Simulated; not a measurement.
**Single-point calculation of W₁₈SiSe₃₆ (part 1 of 2)**

W₁₈SiSe₃₆ (defect cell, 55 atoms in the cell), computed with DFT PBE, scalar-relativistic, plane waves, PAW, spin-polarised.

The structure derives from an entry of the Crystallography Open Database.

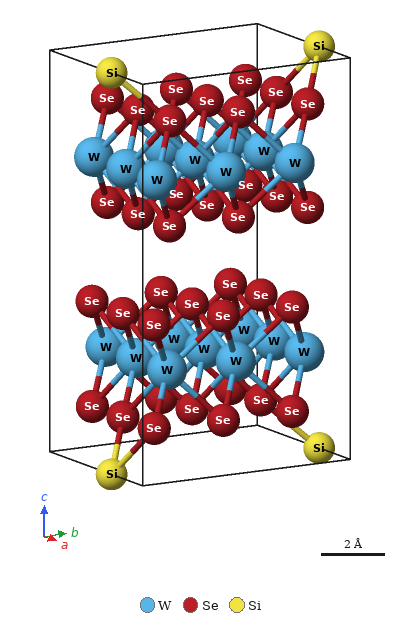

**Figure 1.** The structure (ball-and-stick view of the cell of the calculation, seen slightly off an axis). Near neighbours in the crystal (not all of them lie inside the picture): W has 6 Se at 2.53 to 2.55 Å; Se has 3 W at 2.53 to 2.55 Å; Se has 1 Si at 2.50 to 2.55 Å and 3 W at 2.54 to 2.55 Å; Si has 6 Se at 2.50 to 2.55 Å.

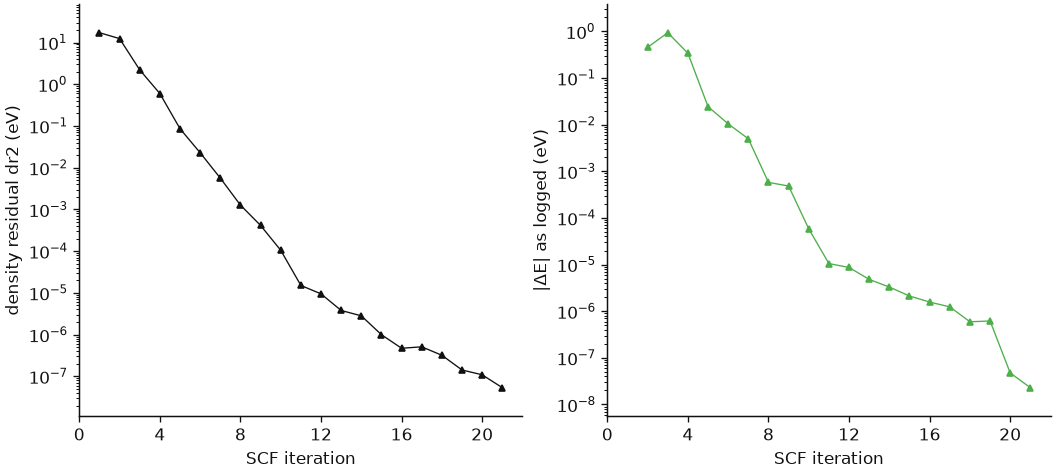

**Figure 2.** Convergence of the self-consistent field: density residual dr2 and size of the energy change against the SCF iteration. The residual falls almost steadily, with no more than small rises.

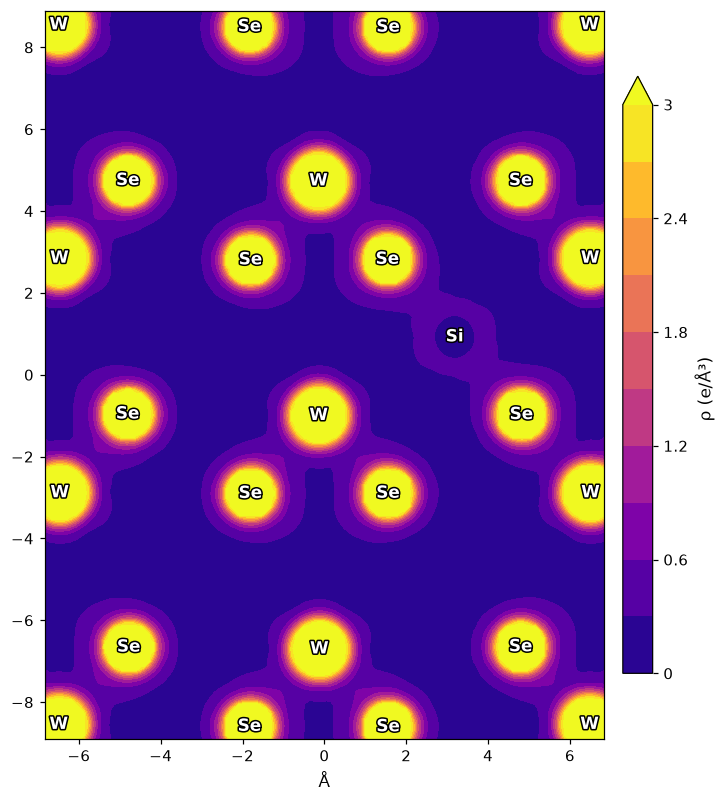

**Figure 3.** Valence electron density on the (110) plane of the calculation cell. Si–Se (2.51 Å): ρ is about 0.48 e/Å³ halfway, with its minimum of 0.4 e/Å³ about 1.0 Å from Si. W–Se (2.55 Å): the density is about 0.56 e/Å³ at the midpoint. The density dies away to nearly zero in the voids. The fields are those of the smooth PAW valence density.

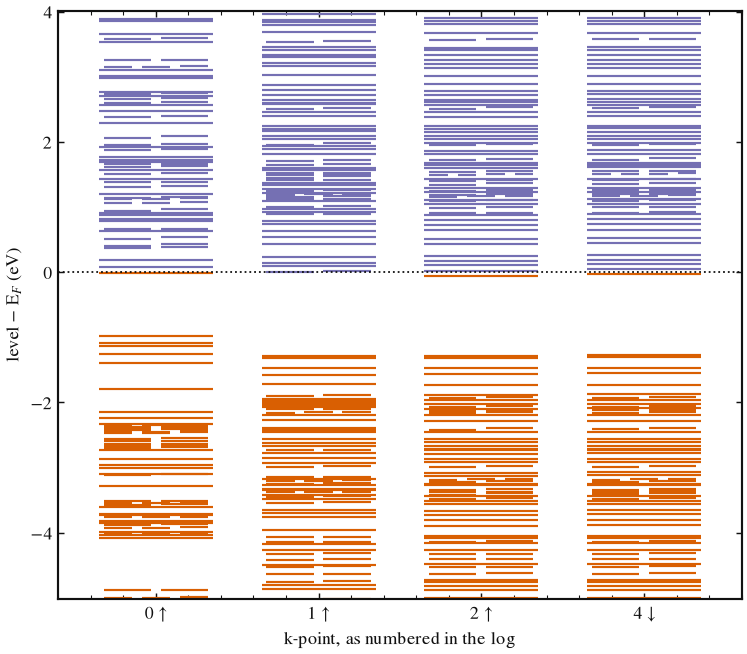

**Figure 4.** Kohn–Sham levels near the Fermi level (dotted) at the few k-points that the log prints; levels within 0.02 eV of each other stand side by side. The system is metallic on the full mesh.

These pictures come from the run below.

The input:
```yaml
crystal:
  lattice:
    - [9.87, 0.0, 0.0]
    - [-4.935, 8.547671, 0.0]
    - [0.0, 0.0, 12.97]
  atoms:
    - { symbol: W, position: [0.1111024575, 0.219043997, 0.2561993292] }
    - { symbol: W, position: [0.1074462732, 0.5500600082, 0.2544936528] }
    - { symbol: W, position: [0.1077129461, 0.8855652605, 0.2543807849] }
    - { symbol: W, position: [0.4384668682, 0.2187741, 0.2562161173] }
    - { symbol: W, position: [0.4393352039, 0.5484669001, 0.2569629481] }
    - { symbol: W, position: [0.4403284722, 0.8815483791, 0.2556555125] }
    - { symbol: W, position: [0.7743798837, 0.2187560471, 0.255020028] }
    - { symbol: W, position: [0.7731689019, 0.5502970072, 0.2544638551] }
    - { symbol: W, position: [0.7715317479, 0.8812107541, 0.2556380999] }
    - { symbol: W, position: [0.2221348545, 0.1142131664, 0.7454755408] }
    - { symbol: W, position: [0.2228482373, 0.4496614637, 0.7453935831] }
    - { symbol: W, position: [0.2197506472, 0.7810975058, 0.7436647699] }
    - { symbol: W, position: [0.5587741662, 0.1181903118, 0.7441686371] }
    - { symbol: W, position: [0.5573815644, 0.4497911182, 0.7453643372] }
    - { symbol: W, position: [0.5557481598, 0.781260993, 0.7447874263] }
    - { symbol: W, position: [0.8901186665, 0.1184414278, 0.7441767389] }
    - { symbol: W, position: [0.8908742429, 0.4513351983, 0.7429291868] }
    - { symbol: W, position: [0.8920030802, 0.7808421179, 0.7436616635] }
    - { symbol: Se, position: [0.1126598093, 0.2272672136, 0.6154092782] }
    - { symbol: Se, position: [0.1123941929, 0.560393467, 0.6137159349] }
    - { symbol: Se, position: [0.1121484057, 0.8936697019, 0.6138236592] }
    - { symbol: Se, position: [0.4449460063, 0.2271836845, 0.6154900201] }
    - { symbol: Se, position: [0.4451309317, 0.5598013445, 0.6153313671] }
    - { symbol: Se, position: [0.444952537, 0.8936541401, 0.6155839261] }
    - { symbol: Se, position: [0.7794726339, 0.2284220137, 0.6134969986] }
    - { symbol: Se, position: [0.7785157195, 0.5603561597, 0.6136766824] }
    - { symbol: Se, position: [0.7792436708, 0.8935982903, 0.6157146381] }
    - { symbol: Se, position: [0.2188569427, 0.1072452461, 0.1244165191] }
    - { symbol: Se, position: [0.2192293862, 0.4396229912, 0.1246973333] }
    - { symbol: Se, position: [0.2182495453, 0.772760292, 0.1249540525] }
    - { symbol: Se, position: [0.5498256924, 0.1065327397, 0.1261404041], spin: 0.2 }
    - { symbol: Se, position: [0.5507498813, 0.439586872, 0.1247886162] }
    - { symbol: Se, position: [0.5502906931, 0.7702689451, 0.1251606457], spin: 0.2 }
    - { symbol: Se, position: [0.8870780273, 0.1065879312, 0.1263188045] }
    - { symbol: Se, position: [0.8852684931, 0.4401602914, 0.1244194202] }
    - { symbol: Se, position: [0.884778384, 0.7727156365, 0.1247066105] }
    - { symbol: Se, position: [0.1120895915, 0.2271529375, 0.8750430847] }
    - { symbol: Se, position: [0.1111499272, 0.560295638, 0.8750437461] }
    - { symbol: Se, position: [0.1115876884, 0.8925780366, 0.8754065115] }
    - { symbol: Se, position: [0.4454647221, 0.2270904861, 0.8748361861] }
    - { symbol: Se, position: [0.4450965191, 0.5596977242, 0.875351846] }
    - { symbol: Se, position: [0.4435041042, 0.893489316, 0.8737650715], spin: 0.2 }
    - { symbol: Se, position: [0.7799755714, 0.2294786756, 0.8746933303], spin: 0.2 }
    - { symbol: Se, position: [0.7796064451, 0.5602161599, 0.8750973638] }
    - { symbol: Se, position: [0.7804411453, 0.893354448, 0.8736026349] }
    - { symbol: Se, position: [0.2183154246, 0.1061451109, 0.3860580838] }
    - { symbol: Se, position: [0.2179928514, 0.4394820985, 0.3862369801] }
    - { symbol: Se, position: [0.2176015478, 0.7726400658, 0.3843906551] }
    - { symbol: Se, position: [0.5511596102, 0.1061761683, 0.3842019059] }
    - { symbol: Se, position: [0.5519087226, 0.4394865014, 0.3861638197] }
    - { symbol: Se, position: [0.5509086488, 0.7714074753, 0.3863208536] }
    - { symbol: Se, position: [0.8854711767, 0.1062172381, 0.3840313172] }
    - { symbol: Se, position: [0.8852114381, 0.4400803216, 0.3845639887] }
    - { symbol: Se, position: [0.8852704219, 0.7725768199, 0.3845017873] }
    - { symbol: Si, position: [0.6657324728, 5.61534e-05, 7.20402e-05], spin: 0.2 }
magnetization:
  spin_polarized: true
basis:
  ecutwfc: 420
  fft_grid_basis: typed
kpoints:
  mp_grid: { grid: [3, 3, 1] }
hamiltonian:
  xc: pbe
  pseudopotentials: { kind: paw }
scf:
  occupations: { method: gaussian, width: 0.05 }
output:
  forces: true
  stress: false
  eigenvalues: true
  bader: true
  write_density: true
  volumetric_format: npy
  populations: true
```

Command:
```bash
dft run input.yaml --threads 8 --pin off --max-ram 16384MiB --backend cpu --events-out ev --progress --plain --runs-dir out
```

The program's output:
```
Engine: dft, aarch64-unknown-linux-gnu
Pseudopotentials: kind: paw
Pseudopotential: W, paw, valence charge 14, recommended cutoff 420 eV (normal), W.paw
Pseudopotential: Se, paw, valence charge 16, recommended cutoff 420 eV (normal), Se.paw
Pseudopotential: Si, paw, valence charge 4, recommended cutoff 420 eV (normal), Si.paw
Functional definition: PBE
  parameter kappa = 0.804
  parameter beta = 0.06672455060314922
  exchange = pbe_x(kappa = kappa, mu = beta*pi^2/3)
  correlation = pbe_c(beta = beta)
Crystal: 55 atoms, lattice volume = 1094.221 Å³
Basis set: ecut = 420 eV, 21415 PW (Γ), exchange–correlation on 144×144×180 points (8 copies of the dense FFT grid, shifted against one another)
Bands: 500, of which v1, the nominal top of the filled ones, is band 416 counted from 1 (415 counted from 0)
Symmetry: 1 space group operations
Space group: P1 (ITA 1), of the structure as read, at distance tolerance 1.0e-4 Å
Magnetic group: BNS 1.1 (UNI 1), of the structure as read, at distance tolerance 1.0e-4 Å
k-points: 5 of 9 (time reversal used)
Non-local potential: W, projectors of the file, l = 0: 3, l = 1: 2, l = 2: 2, l = 3: 1
Non-local potential: Se, projectors of the file, l = 0: 2, l = 1: 2, l = 2: 3, l = 3: 1
Non-local potential: Si, projectors of the file, l = 0: 2, l = 1: 2, l = 2: 2
PAW form: soft (Blöchl's): semilocal exchange-correlation on the pseudo side does not see the compensation charge
PAW one-centre angular grid: W, 590 points (default); XC on 64 Gauss nodes
PAW one-centre angular grid: Se, 590 points (default); XC on 64 Gauss nodes
PAW one-centre angular grid: Si, 110 points (default); XC on 64 Gauss nodes
Initial density: superposition of atomic densities (chi_scale 0.1, normalization cell, long waves kept (reshape's long-wave potential 0.16 eV rms))
Starting moments: Σ|m| = 1 μB on 5 of 55 sites
Initial wavefunctions: pseudopotential atomic-orbital guess
Functional: x = pbe(κ = 0.804, μ = 0.2195149727645171), c = pbe(β = 0.06672455060314922)
iter 1 solved again at ethr=2.05e-3 eV; its pass at ethr=3.10e-3 eV (dr2=1.71e1 eV) is discarded
SCF iter   1: F=—  HF=-384475.565038 eV  |F-HF|=—  |Δ(HF+E_count)|=         —  Δρ=1.64e-2 (↑1.63e-2 ↓1.64e-2)  dr2=1.72e1  dr2_m=2.08e-2  M=0.370 μB ∫|m|=0.381 μB  β_m=0.30  ethr=2.05e-3  ⟨swp⟩=1.0  Hψ=24027  notcnv=0
Mixer restart at iter 1: flushing history
preconditioner: auto → Kerker (q_TF=auto, 2.607 Å⁻¹)  [metal: Δε(μ)=0.003 eV  Ē_g=8.839 eV  σ=0.050 eV  W_gap=0.03  n_scr=316 (ndim 8)  ℏωp=20.3 eV  f_vac=0.019  D(μ)=26.19/eV (n_scr^D=182)]
spin=Collinear: Kerker preconditioning applied to the charge; magnetization (m = ρ↑ − ρ↓) channel mixes plain (no charge-response kernel on spin).
SCF iter   2: F=—  HF=-384475.111330 eV  |F-HF|=—  |Δ(HF+E_count)|=   4.54e-1  Δρ=1.27e-2 (↑1.26e-2 ↓1.27e-2)  dr2=1.24e1  dr2_m=1.09e-2  M=0.406 μB ∫|m|=0.415 μB  β_m=0.65  ethr=2.05e-3  ⟨swp⟩=2.0  Hψ=5737  notcnv=0
SCF iter   3: F=—  HF=-384474.173635 eV  |F-HF|=—  |Δ(HF+E_count)|=   9.38e-1  Δρ=3.11e-3 (↑3.11e-3 ↓3.09e-3)  dr2=2.21e0  dr2_m=2.93e-4  M=0.519 μB ∫|m|=0.543 μB  β_m=0.71  ethr=1.50e-3  ⟨swp⟩=2.8  Hψ=7682  notcnv=0  defer=1
SCF iter   4: F=—  HF=-384473.833680 eV  |F-HF|=—  |Δ(HF+E_count)|=   3.40e-1  Δρ=1.74e-3 (↑1.74e-3 ↓1.68e-3)  dr2=5.98e-1  dr2_m=2.94e-4  M=0.623 μB ∫|m|=0.660 μB  β_m=0.81  ethr=2.65e-4  ⟨swp⟩=3.7  Hψ=6742  notcnv=0  defer=222
SCF iter   5: F=—  HF=-384473.809352 eV  |F-HF|=—  |Δ(HF+E_count)|=   2.43e-2  Δρ=8.59e-4 (↑8.59e-4 ↓8.09e-4)  dr2=8.60e-2  dr2_m=2.23e-4  M=0.577 μB ∫|m|=0.633 μB  β_m=0.79  ethr=7.18e-5  ⟨swp⟩=2.9  Hψ=9292  notcnv=0  defer=687
SCF iter   6: F=—  HF=-384473.819713 eV  |F-HF|=—  |Δ(HF+E_count)|=   1.04e-2  Δρ=4.98e-4 (↑4.98e-4 ↓4.36e-4)  dr2=2.28e-2  dr2_m=2.10e-4  M=0.528 μB ∫|m|=0.586 μB  β_m=0.90  ethr=1.03e-5  ⟨swp⟩=2.0  Hψ=8758  notcnv=0  defer=748
SCF iter   7: F=—  HF=-384473.824693 eV  |F-HF|=—  |Δ(HF+E_count)|=   4.98e-3  Δρ=2.40e-4 (↑2.40e-4 ↓2.27e-4)  dr2=5.64e-3  dr2_m=1.50e-5  M=0.458 μB ∫|m|=0.508 μB  β_m=0.83  ethr=2.74e-6  ⟨swp⟩=2.0  Hψ=7296  notcnv=0  defer=756
SCF iter   8: F=—  HF=-384473.825270 eV  |F-HF|=—  |Δ(HF+E_count)|=   5.78e-4  Δρ=1.25e-4 (↑1.25e-4 ↓1.18e-4)  dr2=1.27e-3  dr2_m=6.24e-6  M=0.447 μB ∫|m|=0.494 μB  β_m=0.90  ethr=6.78e-7  ⟨swp⟩=2.0  Hψ=8686  notcnv=0  defer=756
SCF iter   9: F=—  HF=-384473.825753 eV  |F-HF|=—  |Δ(HF+E_count)|=   4.83e-4  Δρ=6.23e-5 (↑5.20e-5 ↓6.23e-5)  dr2=4.13e-4  dr2_m=1.71e-6  M=0.442 μB ∫|m|=0.486 μB  β_m=0.95  ethr=1.53e-7  ⟨swp⟩=2.0  Hψ=6288  notcnv=0  defer=756
SCF iter  10: F=—  HF=-384473.825812 eV  |F-HF|=—  |Δ(HF+E_count)|=   5.82e-5  Δρ=3.59e-5 (↑3.59e-5 ↓2.98e-5)  dr2=1.05e-4  dr2_m=2.04e-6  M=0.436 μB ∫|m|=0.479 μB  β_m=0.88  ethr=4.97e-8  ⟨swp⟩=2.0  Hψ=8696  notcnv=0  defer=756
SCF iter  11: F=—  HF=-384473.825822 eV  |F-HF|=—  |Δ(HF+E_count)|=   1.05e-5  Δρ=2.08e-5 (↑2.08e-5 ↓1.46e-5)  dr2=1.51e-5  dr2_m=1.89e-6  M=0.428 μB ∫|m|=0.469 μB  β_m=0.94  ethr=1.27e-8  ⟨swp⟩=2.0  Hψ=8692  notcnv=0  defer=756
SCF iter  12: F=—  HF=-384473.825831 eV  |F-HF|=—  |Δ(HF+E_count)|=   8.66e-6  Δρ=1.90e-5 (↑1.90e-5 ↓1.06e-5)  dr2=9.47e-6  dr2_m=1.71e-6  M=0.419 μB ∫|m|=0.460 μB  β_m=0.97  ethr=1.82e-9  ⟨swp⟩=2.0  Hψ=6661  notcnv=0  defer=756
SCF iter  13: F=—  HF=-384473.825836 eV  |F-HF|=—  |Δ(HF+E_count)|=   4.80e-6  Δρ=1.19e-5 (↑1.04e-5 ↓1.19e-5)  dr2=3.79e-6  dr2_m=9.46e-7  M=0.409 μB ∫|m|=0.448 μB  β_m=0.98  ethr=1.14e-9  ⟨swp⟩=2.5  Hψ=7967  notcnv=0  defer=756
SCF iter  14: F=—  HF=-384473.825839 eV  |F-HF|=—  |Δ(HF+E_count)|=   3.29e-6  Δρ=9.00e-6 (↑8.98e-6 ↓9.00e-6)  dr2=2.82e-6  dr2_m=5.98e-7  M=0.398 μB ∫|m|=0.436 μB  β_m=0.99  ethr=4.56e-10  ⟨swp⟩=3.0  Hψ=9230  notcnv=0  defer=756
SCF iter  15: F=—  HF=-384473.825841 eV  |F-HF|=—  |Δ(HF+E_count)|=   2.12e-6  Δρ=7.62e-6 (↑5.17e-6 ↓7.62e-6)  dr2=9.95e-7  dr2_m=3.29e-7  M=0.389 μB ∫|m|=0.426 μB  β_m=1.00  ethr=3.39e-10  ⟨swp⟩=3.0  Hψ=9037  notcnv=0  defer=756
SCF iter  16: F=—  HF=-384473.825843 eV  |F-HF|=—  |Δ(HF+E_count)|=   1.57e-6  Δρ=5.37e-6 (↑5.37e-6 ↓4.61e-6)  dr2=4.71e-7  dr2_m=2.17e-7  M=0.382 μB ∫|m|=0.418 μB  β_m=1.00  ethr=1.20e-10  ⟨swp⟩=3.0  Hψ=9676  notcnv=0  defer=757
SCF iter  17: F=—  HF=-384473.825844 eV  |F-HF|=—  |Δ(HF+E_count)|=   1.24e-6  Δρ=4.76e-6 (↑4.76e-6 ↓2.58e-6)  dr2=5.10e-7  dr2_m=1.18e-7  M=0.374 μB ∫|m|=0.409 μB  β_m=1.00  ethr=5.66e-11  ⟨swp⟩=3.0  Hψ=10374  notcnv=0  defer=757
SCF iter  18: F=—  HF=-384473.825844 eV  |F-HF|=—  |Δ(HF+E_count)|=   5.93e-7  Δρ=2.88e-6 (↑2.88e-6 ↓2.75e-6)  dr2=3.20e-7  dr2_m=6.05e-8  M=0.368 μB ∫|m|=0.403 μB  β_m=1.00  ethr=5.66e-11  ⟨swp⟩=3.0  Hψ=9670  notcnv=0  defer=757
SCF iter  19: F=—  HF=-384473.825845 eV  |F-HF|=—  |Δ(HF+E_count)|=   6.17e-7  Δρ=1.17e-6 (↑1.15e-6 ↓1.17e-6)  dr2=1.42e-7  dr2_m=6.70e-9  M=0.358 μB ∫|m|=0.392 μB  β_m=0.93  ethr=3.84e-11  ⟨swp⟩=3.5  Hψ=10699  notcnv=0  defer=758
SCF iter  20: F=—  HF=-384473.825845 eV  |F-HF|=—  |Δ(HF+E_count)|=   4.74e-8  Δρ=8.13e-7 (↑6.16e-7 ↓8.13e-7)  dr2=1.09e-7  dr2_m=1.00e-9  M=0.356 μB ∫|m|=0.389 μB  β_m=0.96  ethr=1.70e-11  ⟨swp⟩=3.0  Hψ=9052  notcnv=0  defer=758
SCF iter  21: F=-384473.825845 eV  HF=-384473.825845 eV  |F-HF|=4.45e-8  |Δ(HF+E_count)|=   2.29e-8  Δρ=6.12e-7 (↑6.12e-7 ↓5.67e-7)  dr2=5.35e-8  dr2_m=5.74e-10  M=0.354 μB ∫|m|=0.388 μB  ethr=1.20e-11  ⟨swp⟩=9.7  Hψ=20005  notcnv=0
SCF 1 converged in 21 iterations: F = -384473.825845 eV  dr2 = 5.35e-8
  greatest PAW one-centre occupation: 1.000 electrons in one spin orbital (limit 2), on the Se atom at site 42 (counted from 0), in its partial waves of l = 2
SCF converged after 21 iterations
Magnetization: 0.3544 μB (416.1772 up, 415.8228 down)
Absolute magnetization: 0.3887 μB (∫|ρ↑−ρ↓|, with the PAW one-centre terms)
Spin contamination: 0.0190 ħ² per cell (⟨S²⟩ above its minimum at these occupations)
Per-site moments (μB) at R_I (Å): [(0.013705018851958274, 1.0417055557938801), (0.0009652667845930493, 1.0469735387429802), (-5.305178134920343e-5, 1.0461431744090672), (0.01362745430448964, 1.041737226639891), (0.031041966099459913, 1.0428229651578882), (0.005420622614539648, 1.0446035168538583), (0.004946928718512979, 1.0437113312775472), (0.0009719098885302245, 1.0470675078211058), (0.0055499388754670234, 1.0441224957918935), (-2.9529308012443765e-5, 1.0459064573945713), (0.0010053202822819045, 1.0467503593801868), (0.01347249354026789, 1.041791849546566), (0.005407302840701427, 1.0446535364174756), (0.0009933631951654694, 1.0467616625710996), (0.004919865157362944, 1.0437560104050658), (0.005598233902881552, 1.0442248128255176), (0.030975826862126403, 1.0428441052135426), (0.013788320154228472, 1.0417155332903365), (0.000785146451893109, 1.0442248128255176), (0.0005624534490856699, 1.0430765502640766), (0.0009224026362463938, 1.0417155332903365), (0.0008014603093331209, 1.0446535364174756), (0.0004137371978108841, 1.0437560104050658), (3.751061885436824e-5, 1.0474375659312334), (9.141989210023177e-5, 1.0459261285351655), (0.0005553745701841358, 1.0428441052135426), (3.7887759530184696e-5, 1.0477870501226583), (0.0006289636377996895, 1.0461431744090672), (0.001044158965727538, 1.0469735387429802), (0.0006258545033583377, 1.0473305395239536), (0.0010743535901564676, 1.0344631258062815), (0.0010398823283501266, 1.0470675078211058), (0.004304427544605882, 1.0468163594470485), (0.001058052962741499, 1.0322756756067162), (0.00032866670406967623, 1.0476839930638269), (0.0006104196523848098, 1.047356539967971), (0.0006193542319813263, 1.0472126702260083), (0.0010436743650260893, 1.0467503593801868), (0.0006360410595838838, 1.0459064573945713), (0.0006194789169314291, 1.047091805051097), (0.0003295906736555073, 1.0475847776799645), (0.001054053215083482, 1.0348696193170939), (0.004309338228208351, 1.0467972795670386), (0.0010551862119463483, 1.0467616625710996), (0.001080389334873155, 1.0332191622129536), (0.0009367563958910405, 1.0417055557938801), (0.0005650927189235674, 1.0428229651578882), (0.000802303084607497, 1.0446035168538583), (3.4657223678889305e-5, 1.0474470807727638), (0.0005750850945595692, 1.0431249775967526), (8.609658845001155e-5, 1.0459288461340146), (3.1650475441971536e-5, 1.0479286520649236), (0.00041020432088709023, 1.0437113312775472), (0.0007738684431232087, 1.0441224957918935), (0.04164275408873037, 1.0322756756067162)]
Free energy (F): -384473.825845 eV
Harris-Foulkes:  -384473.825845 eV  (|F-HF|=4.45e-8)
Internal energy: -384473.788887 eV  (E = F + TS)
E sigma→0 (E₀):  -384473.807366 eV
Entropy (-TS):   -0.036958 eV (-0.672 meV/atom)
Fermi energy:    14.144194 eV
```

Timing: the run behind this (55 atoms in its input) took 17 min of wall time on 8 threads of Arm Neoverse N1, with a peak memory of 9.1 GiB. The host was shared, and the program was a development build.
